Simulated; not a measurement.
# C3H6BN: a spread of methods and bases

How do the results and run time of C3H6BN respond when the settings are drawn wide?

Program: an electronic-structure code, Gaussian basis. Level of theory: the settings change from run to run. These are calculated values, not measurements.

**1. The molecule**

The structure was relaxed beforehand with PBE0-D4 in a triple-zeta def2 set.

SMILES `BN=C1CC1`, 11 atoms, charge 0, spin multiplicity 1.

Atoms are counted from 1 here; the program's logs count them from 0.

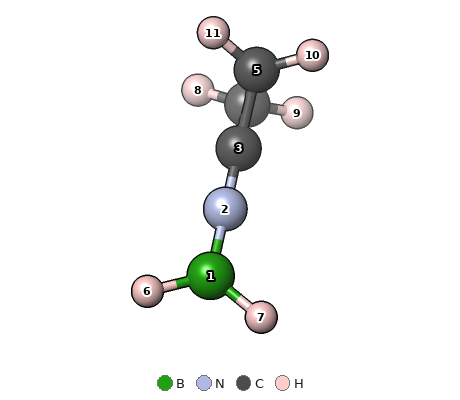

The structure; boron green, nitrogen light blue, carbon dark grey, hydrogen pink; atoms are numbered from 1 in the order of the file.

Coordinates:

```mol
C3H6BN
  3D, bonds by distance, orders not assigned

 11 11  0  0  0  0  0  0  0  0999 V2000
   -1.0087    1.8592   -1.2112 B   0  0
   -0.4465    0.8260   -0.5385 N   0  0
    0.0634   -0.1105    0.0709 C   0  0
    0.0296   -1.0037    1.2247 C   0  0
    1.1258   -1.1084    0.1468 C   0  0
   -1.8429    1.6242   -2.0379 H   0  0
   -0.6527    2.9746   -0.9588 H   0  0
   -0.7273   -1.7806    1.2538 H   0  0
    0.3101   -0.6050    2.1941 H   0  0
    2.1258   -0.7786    0.4086 H   0  0
    1.0887   -1.9542   -0.5320 H   0  0
  1  2  8  0
  2  3  8  0
  3  4  8  0
  4  5  8  0
  1  6  8  0
  1  7  8  0
  4  8  8  0
  4  9  8  0
  5 10  8  0
  5 11  8  0
  3  5  8  0
M  END
```

**2. LC-wPBE/x2c-TZVPPall**

This run has atoms shaken by 0.08 Å, relativity set to scalar, high accuracy.

Contents of in.yaml:

```yaml
crystal:
  periodic: [false, false, false]
  atoms:
    - {symbol: B, position_ang: [-0.946622, 1.852142, -1.155391]}
    - {symbol: N, position_ang: [-0.533576, 0.835450, -0.552298]}
    - {symbol: C, position_ang: [0.072565, 0.041939, 0.068987]}
    - {symbol: C, position_ang: [0.090167, -1.068804, 1.204469]}
    - {symbol: C, position_ang: [1.055181, -1.093725, 0.190900]}
    - {symbol: H, position_ang: [-1.758558, 1.637165, -2.098652]}
    - {symbol: H, position_ang: [-0.764417, 3.042998, -0.844291]}
    - {symbol: H, position_ang: [-0.724976, -1.766425, 1.433349]}
    - {symbol: H, position_ang: [0.291029, -0.473246, 2.310526]}
    - {symbol: H, position_ang: [2.231987, -0.924556, 0.414490]}
    - {symbol: H, position_ang: [1.204078, -1.942160, -0.636117]}
basis:
  gaussian: {orbitals: x2c-TZVPPall}
hamiltonian: {xc: {name: LC-wPBE}, pseudopotentials: {relativity: scalar}}
accuracy: high
```

Started as:

```
dft run in.yaml --threads 2 --pin off --events-out ev --progress --plain --max-ram 4352MiB
```

The program printed:

```text
Functional definition: LC-wPBE
  name "LC-wPBE"
  cite "Vydrov & Scuseria, J. Chem. Phys. 125, 234109 (2006) doi:10.1063/1.2409292"
  cite "Heyd & Scuseria, J. Chem. Phys. 120, 7274 (2004) doi:10.1063/1.1668634"
  cite "Ernzerhof & Perdew, J. Chem. Phys. 109, 3313 (1998) doi:10.1063/1.476928"
  cite "Perdew, Burke & Ernzerhof, Phys. Rev. Lett. 77, 3865 (1996) doi:10.1103/PhysRevLett.77.3865"
  parent pbe
  parameter omega = 0.4/bohr
  exchange = pbe_x_sr(omega) + exact_x_lr(omega)
  correlation = pbe_c
4154 factors; integrals over basis functions are off by at most 2.1e-8 eV
770 factors; integrals over basis functions are off by at most 2.6e-9 eV
mean field evaluation 1: about -5366.8582 eV, gradient 4.9e1 eV
mean field evaluation 2: about -5368.4730 eV, gradient 4.2e1 eV
mean field evaluation 4: about -5371.7253 eV, gradient 2.8e0 eV
mean field evaluation 8: about -5371.7424 eV, gradient 1.7e-1 eV
mean field evaluation 16: about -5371.7425 eV, gradient 3.4e-4 eV
mean field -5371.74253526 eV, -197.4078970728 hartree, gradient 1.9e-8 eV, S^2 0.000000; 0 other end points of the search recorded, 0 dependent functions left out
reference -5371.74253526 eV, -197.4078970728 hartree; 18, 18 occupied and 221, 221 virtual orbitals, 4154 factors
Total energy: -5371.74253526 eV, -197.4078970728 hartree
Relativity: scalar
```

It took 23 s on 2 threads of Intel Xeon Platinum 8259CL at 2.50GHz, shared host; peak memory 1.7 GiB.

**3. wPBEh/def2-SVP**

Contents of in.yaml:

```yaml
crystal:
  periodic: [false, false, false]
  atoms:
    - {symbol: B, position_ang: [-1.008715, 1.859187, -1.211233]}
    - {symbol: N, position_ang: [-0.446496, 0.825960, -0.538499]}
    - {symbol: C, position_ang: [0.063394, -0.110504, 0.070852]}
    - {symbol: C, position_ang: [0.029611, -1.003651, 1.224728]}
    - {symbol: C, position_ang: [1.125787, -1.108429, 0.146758]}
    - {symbol: H, position_ang: [-1.842931, 1.624187, -2.037921]}
    - {symbol: H, position_ang: [-0.652692, 2.974562, -0.958776]}
    - {symbol: H, position_ang: [-0.727305, -1.780562, 1.253844]}
    - {symbol: H, position_ang: [0.310079, -0.604978, 2.194141]}
    - {symbol: H, position_ang: [2.125793, -0.778611, 0.408613]}
    - {symbol: H, position_ang: [1.088674, -1.954162, -0.532008]}
basis:
  gaussian: {orbitals: def2-SVP}
hamiltonian: {xc: {name: wPBEh}}
```

Same command.

The program printed, shortened:

```text
Functional definition: wPBEh
  name "wPBEh"
  cite "Heyd, Scuseria & Ernzerhof, J. Chem. Phys. 118, 8207 (2003) doi:10.1063/1.1564060"
  cite "Krukau, Vydrov, Izmaylov & Scuseria, J. Chem. Phys. 125, 224106 (2006) doi:10.1063/1.2404663"
  cite "Heyd & Scuseria, J. Chem. Phys. 120, 7274 (2004) doi:10.1063/1.1668634"
  cite "Ernzerhof & Perdew, J. Chem. Phys. 109, 3313 (1998) doi:10.1063/1.476928"
  cite "Perdew, Burke & Ernzerhof, Phys. Rev. Lett. 77, 3865 (1996) doi:10.1103/PhysRevLett.77.3865"
  parent pbe
[...]
1148 factors; their error is unknown
90 factors; integrals over basis functions are off by at most 4.5e-7 eV
[...]
mean field -5363.77371511 eV, -197.1150483338 hartree, gradient 1.4e-5 eV, S^2 0.000000; 0 other end points of the search recorded, 0 dependent functions left out
reference -5363.77375600 eV, -197.1150498364 hartree; 18, 18 occupied and 82, 82 virtual orbitals, 1148 factors
Total energy: -5363.77375600 eV, -197.1150498364 hartree
```

Wall time 2.1 s (2 threads of Intel Xeon Platinum 8259CL at 2.50GHz, shared host).

**4. r2SCAN0/def2-mTZVPP**

Set apart from the defaults: density fitting with def2-universal-jkfit, finite nuclei, D4 dispersion.

Edit in.yaml of step 3 so:

```diff
@@ -15,3 +15,3 @@
 basis:
-  gaussian: {orbitals: def2-SVP}
-hamiltonian: {xc: {name: wPBEh}}
+  gaussian: {orbitals: def2-mTZVPP, fitting: {mean_field: def2-universal-jkfit}, nuclear_model: gaussian}
+hamiltonian: {xc: {name: r2SCAN0}, dispersion: d4}
```

Launched as before.

The program printed, shortened:

```text
Functional definition: r2SCAN0
  name "r2SCAN0"
  cite "Bursch, Neugebauer, Ehlert & Grimme, J. Chem. Phys. 156, 134105 (2022) doi:10.1063/5.0086040"
  cite "Furness, Kaplan, Ning, Perdew & Sun, J. Phys. Chem. Lett. 11, 8208 (2020) doi:10.1021/acs.jpclett.0c02405"
  cite "Furness, Kaplan, Ning, Perdew & Sun, J. Phys. Chem. Lett. 11, 9248 (2020) doi:10.1021/acs.jpclett.0c03077"
  parent r2scan
[...]
485 factors; integrals over basis functions are off by at most 4.0e-1 eV
[...]
mean field -5371.42900789 eV, -197.3963751548 hartree, gradient 7.2e-5 eV, S^2 0.000000; 0 other end points of the search recorded, 0 dependent functions left out
reference -5371.42901893 eV, -197.3963755605 hartree; 18, 18 occupied and 112, 112 virtual orbitals, 485 factors
Total energy: -5371.48271838 eV, -197.3983489786 hartree
```

Run time: 2.6 s. Hardware: 2 threads of Intel Xeon Platinum 8259CL at 2.50GHz, shared host.

**5. B3LYP/def2-TZVPD**

Options: multiplicity 3, coordinates scaled by 1.25, D3(BJ) with three-body dispersion.

Contents of in.yaml:

```yaml
crystal:
  periodic: [false, false, false]
  atoms:
    - {symbol: B, position_ang: [-1.260893, 2.323984, -1.514041]}
    - {symbol: N, position_ang: [-0.558121, 1.032449, -0.673124]}
    - {symbol: C, position_ang: [0.079243, -0.138130, 0.088565]}
    - {symbol: C, position_ang: [0.037014, -1.254563, 1.530910]}
    - {symbol: C, position_ang: [1.407233, -1.385537, 0.183448]}
    - {symbol: H, position_ang: [-2.303664, 2.030234, -2.547401]}
    - {symbol: H, position_ang: [-0.815865, 3.718203, -1.198470]}
    - {symbol: H, position_ang: [-0.909131, -2.225702, 1.567305]}
    - {symbol: H, position_ang: [0.387599, -0.756223, 2.742676]}
    - {symbol: H, position_ang: [2.657242, -0.973264, 0.510766]}
    - {symbol: H, position_ang: [1.360843, -2.442702, -0.665010]}
basis:
  gaussian: {orbitals: def2-TZVPD}
magnetization: {spin_polarized: true, initial_magnetization: 2}
hamiltonian: {xc: {name: B3LYP}, dispersion: d3bjatm}
output: {forces: true}
```

Launched as before.

The program printed, shortened:

```text
Functional definition: B3LYP
  name "B3LYP"
  cite "Stephens, Devlin, Chabalowski & Frisch, J. Phys. Chem. 98, 11623 (1994) doi:10.1021/j100096a001"
  cite "Becke, Phys. Rev. A 38, 3098 (1988) doi:10.1103/PhysRevA.38.3098"
  cite "Lee, Yang & Parr, Phys. Rev. B 37, 785 (1988) doi:10.1103/PhysRevB.37.785"
  cite "Vosko, Wilk & Nusair, Can. J. Phys. 58, 1200 (1980) doi:10.1139/p80-159"
[...]
1172 factors; their error is unknown
[...]
mean field -5362.49669050 eV, -197.0681185450 hartree, gradient 1.7e-8 eV, S^2 2.015914; 2 other end points of the search recorded, 0 dependent functions left out
[...]
reference -5362.49704249 eV, -197.0681314804 hartree; 19, 17 occupied and 220, 222 virtual orbitals, 1172 factors
Total energy: -5362.82550750 eV, -197.0802023468 hartree
Atom 0 at    -1.260893     2.323984    -1.514041 Å, force     0.549327    -1.001864     0.646040 eV/Å
Atom 1 at    -0.558121     1.032449    -0.673124 Å, force     0.844553    -1.550549     1.007496 eV/Å
Atom 2 at     0.079243    -0.138130     0.088565 Å, force     0.081105    -0.147730     0.098145 eV/Å
Atom 3 at     0.037014    -1.254563     1.530910 Å, force     0.735650     0.671627    -1.652042 eV/Å
Atom 4 at     1.407233    -1.385537     0.183448 Å, force    -1.588594     0.892516     0.632879 eV/Å
Atom 5 at    -2.303664     2.030234    -2.547401 Å, force     2.533794     0.633261     2.520217 eV/Å
Atom 6 at    -0.815865     3.718203    -1.198470 Å, force    -1.028139    -3.408004    -0.708668 eV/Å
Atom 7 at    -0.909131    -2.225702     1.567305 Å, force     3.071473     3.198469    -0.233435 eV/Å
Atom 8 at     0.387599    -0.756223     2.742676 Å, force    -1.104958    -1.533095    -4.018636 eV/Å
Atom 9 at     2.657242    -0.973264     0.510766 Å, force    -4.134625    -1.242907    -1.039529 eV/Å
Atom 10 at     1.360843    -2.442702    -0.665010 Å, force     0.040415     3.488275     2.747533 eV/Å
Dipole moment:     0.100512    -0.184958     0.120294 e Å
```

It took 50 s on 2 threads of Intel Xeon Platinum 8259CL at 2.50GHz, shared host; peak memory 0.91 GiB.

Largest force 4.441 eV/Å, dipole 1.16 D, ⟨S²⟩ 2.016.

**6. PBE-QIDH/cc-pVDZ**

Set apart from the defaults: atoms shaken by 0.15 Å, a point charge of -1.00 e beside it.

Contents of in.yaml:

```yaml
crystal:
  periodic: [false, false, false]
  atoms:
    - {symbol: B, position_ang: [-0.945679, 1.799191, -1.135547]}
    - {symbol: N, position_ang: [-0.516524, 0.700743, -0.698432]}
    - {symbol: C, position_ang: [-0.033314, 0.083713, 0.223300]}
    - {symbol: C, position_ang: [-0.193488, -1.329928, 1.073137]}
    - {symbol: C, position_ang: [1.171756, -1.143821, 0.108298]}
    - {symbol: H, position_ang: [-1.792244, 1.508990, -2.011062]}
    - {symbol: H, position_ang: [-0.488291, 3.228435, -0.919738]}
    - {symbol: H, position_ang: [-0.759841, -1.721324, 1.134450]}
    - {symbol: H, position_ang: [0.249260, -0.633322, 2.124661]}
    - {symbol: H, position_ang: [2.108170, -0.894066, 0.249000]}
    - {symbol: H, position_ang: [1.021342, -2.003662, -0.722385]}
basis:
  gaussian: {orbitals: cc-pVDZ, point_charges: [{charge: -1.00, position_ang: [4.858, -0.390, 0.531]}]}
hamiltonian: {xc: {name: PBE-QIDH}}
output: {forces: true}
```

Launched as before.

The program printed, shortened:

```text
Functional definition: PBE-QIDH
  name "PBE-QIDH"
  cite "Brémond, Sancho-García, Pérez-Jiménez & Adamo, J. Chem. Phys. 141, 031101 (2014) doi:10.1063/1.4890314"
  cite "Perdew, Burke & Ernzerhof, Phys. Rev. Lett. 77, 3865 (1996) doi:10.1103/PhysRevLett.77.3865"
[...]
921 factors; integrals over basis functions are off by at most 1.1e-3 eV
[...]
mean field -5345.78793600 eV, -196.4540831430 hartree, gradient 4.3e-6 eV, S^2 0.000000; 0 other end points of the search recorded, 0 dependent functions left out
5 core orbitals not correlated: weight in the atoms' cores, before any rotation towards them, 1.000 or more for the frozen orbitals, at most 0.000 for the correlated occupied ones
reference -5345.78794756 eV, -196.4540835675 hartree; 13, 13 occupied and 82, 82 virtual orbitals, 921 factors
second order -20.98300188 eV of doubles, -0.00000000 eV of singles
[...]
Atom 1 at    -0.516524     0.700743    -0.698432 Å, force     1.063087    -0.953047     2.491727 eV/Å
Atom 2 at    -0.033314     0.083713     0.223300 Å, force     3.786902   -10.781222     0.801752 eV/Å
Atom 3 at    -0.193488    -1.329928     1.073137 Å, force    48.721289    38.581401    -1.832197 eV/Å
Atom 4 at     1.171756    -1.143821     0.108298 Å, force   -10.880625    -2.236768    -2.337739 eV/Å
Atom 5 at    -1.792244     1.508990    -2.011062 Å, force     0.393333     1.116803     0.033325 eV/Å
Atom 6 at    -0.488291     3.228435    -0.919738 Å, force    -1.153824    -3.562022    -0.093977 eV/Å
Atom 7 at    -0.759841    -1.721324     1.134450 Å, force   -43.168491   -30.366497     4.126019 eV/Å
Atom 8 at     0.249260    -0.633322     2.124661 Å, force    -1.749878    -3.184696    -2.468440 eV/Å
Atom 9 at     2.108170    -0.894066     0.249000 Å, force     5.669255     1.015693     2.431561 eV/Å
Atom 10 at     1.021342    -2.003662    -0.722385 Å, force     0.398314     2.780353     1.199302 eV/Å
Dipole moment:     0.525500    -0.639059     0.449941 e Å
```

It took 6.5 s on 2 threads of Intel Xeon Platinum 8259CL at 2.50GHz, shared host.

Largest force 62.174 eV/Å, dipole 4.52 D.

(Continued in part 2 of 2.)
